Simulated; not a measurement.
# Single-point calculation, with input and output: CH7FGaN

- system: CH7FGaN
- method: RKS PBE0-D4/def2-TZVPP

The geometry is the reactant side of a reaction. The reaction was set up to form Ga1–F6 and H2–H5 and to break Ga1–H2 and H5–F6 (atoms counted from 1 in the order of the input); sticks are drawn by distance alone. The geometry comes from this level: PBE0-D4/def2-TZVP.

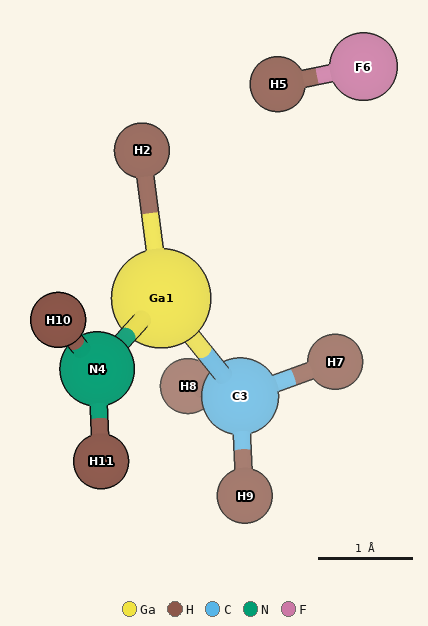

Figure 1. The structure (ball-and-stick view, seen at a tilt; atoms are numbered from 1 in the order of the input). Sticks mark near contacts. Bond lengths as drawn: C–Ga 1.95 Å, C–H 1.09 Å, F–H 0.93 Å, Ga–H 1.59 Å, Ga–N 1.81 Å and H–N 1.01 Å.

**Key numbers**

| quantity | value |
| --- | --- |
| outcome | converged |
| total energy | −57726.7085 eV |
| mean-field energy | −57726.5686 eV |
| dispersion energy | −0.1399 eV |
| SCF solution under orbital rotations | stable |
| HOMO | −7.57 eV |
| LUMO | −0.62 eV |
| hardware | 8 threads of Intel Xeon, 31 GiB of memory available, shared host |
| wall time | 0.85 s (CPU time 5.1 s) |
| peak memory | 0.59 GiB |

**Input**
```yaml
crystal:
  periodic: [false, false, false]
  atoms:
    - {symbol: Ga, position_ang: [-0.218807, 0.214947, 0.324495]}
    - {symbol: H, position_ang: [0.795791, 0.717880, 1.438331]}
    - {symbol: C, position_ang: [0.010036, 0.514007, -1.590729]}
    - {symbol: N, position_ang: [-1.661479, -0.631247, 1.017770]}
    - {symbol: H, position_ang: [2.188942, -0.067757, 1.255385]}
    - {symbol: F, position_ang: [2.875008, -0.641885, 0.984325]}
    - {symbol: H, position_ang: [0.958370, 0.083362, -1.918828]}
    - {symbol: H, position_ang: [0.041950, 1.584032, -1.807234]}
    - {symbol: H, position_ang: [-0.799166, 0.065484, -2.167990]}
    - {symbol: H, position_ang: [-1.785311, -0.815254, 1.998501]}
    - {symbol: H, position_ang: [-2.405331, -1.023469, 0.465974]}
basis:
  gaussian: {orbitals: def2-TZVPP}
hamiltonian: {xc: pbe0, dispersion: d4}
output: {orbitals: {seedname: orbitals}}
```

Command:
```bash
dft run in.yaml --threads 8 --pin off --events-out ev --progress --plain --max-ram 19148MiB
```

**What the program printed**
```
Functional definition: PBE0
  name "PBE0"
  cite "Adamo & Barone, J. Chem. Phys. 110, 6158 (1999) doi:10.1063/1.478522"
  cite "Perdew, Burke & Ernzerhof, Phys. Rev. Lett. 77, 3865 (1996) doi:10.1103/PhysRevLett.77.3865"
  parent pbe
  parameter a = 0.25
  parameter kappa = 0.804
  parameter beta = 0.06672455060314922
  exchange = (1 - a)*pbe_x(kappa = kappa, mu = beta*pi^2/3) + a*exact_x
  correlation = pbe_c(beta = beta)
1317 factors; their error is unknown
mean field evaluation 1: about -57712.6766 eV, gradient 8.6e1 eV
mean field evaluation 2: about -57688.6076 eV, gradient 1.3e2 eV
mean field evaluation 4: about -57726.2031 eV, gradient 8.9e0 eV
mean field evaluation 8: about -57726.3693 eV, gradient 1.5e-1 eV
mean field evaluation 16: about -57726.5686 eV, gradient 1.2e-4 eV
mean field -57726.56855903 eV, -2121.4122660709 hartree, gradient 4.3e-5 eV, S^2 0.000000; 0 other end points of the search recorded, 0 dependent functions left out
reference -57726.56859005 eV, -2121.4122672109 hartree; 30, 30 occupied and 209, 209 virtual orbitals, 1317 factors
Total energy: -57726.70847511 eV, -2121.4174078921 hartree
```

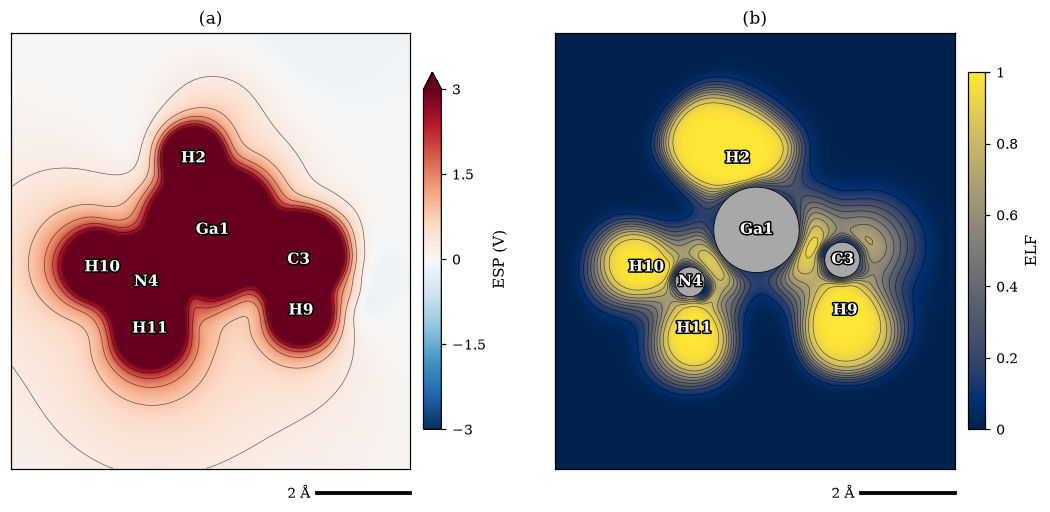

Figure 2. (a) molecular electrostatic potential; (b) ELF on the plane of atoms H2, Ga1 and N4. Grey discs, where drawn, cover atomic cores. Ga–N (1.81 Å): the ELF peaks at about 0.85 in the valence shell of N, 0.6 Å from its nucleus, and is about 0.35 at the midpoint. C–Ga (1.95 Å): the ELF peaks at about 0.95 in the valence shell of C, 0.7 Å from its nucleus, and is about 0.50 at the midpoint. Ga–H (1.59 Å): the ELF climbs to about 1 towards the hydrogen. The potential has no marked negative region in this plane.

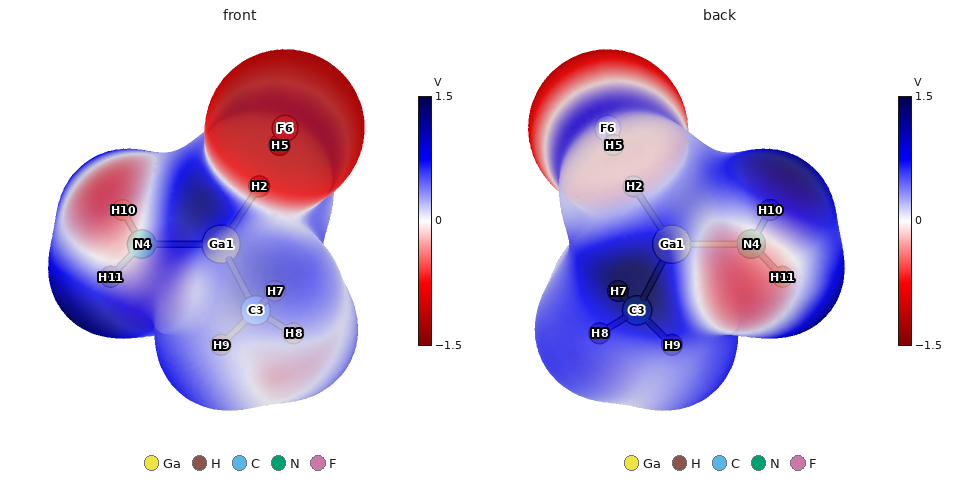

Figure 3. The molecular electrostatic potential painted on the density surface at 0.001 e/bohr³, seen at a tilt and from behind; the colour scale runs from red (negative) to blue (positive).

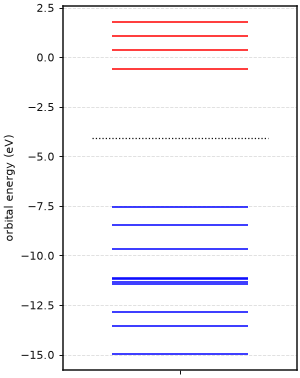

Figure 4. Orbital energies near the frontier; the dotted line parts filled from empty levels, and levels within 0.02 eV of each other stand side by side. Highest filled −7.57 eV, lowest empty −0.62 eV, 6.95 eV apart.
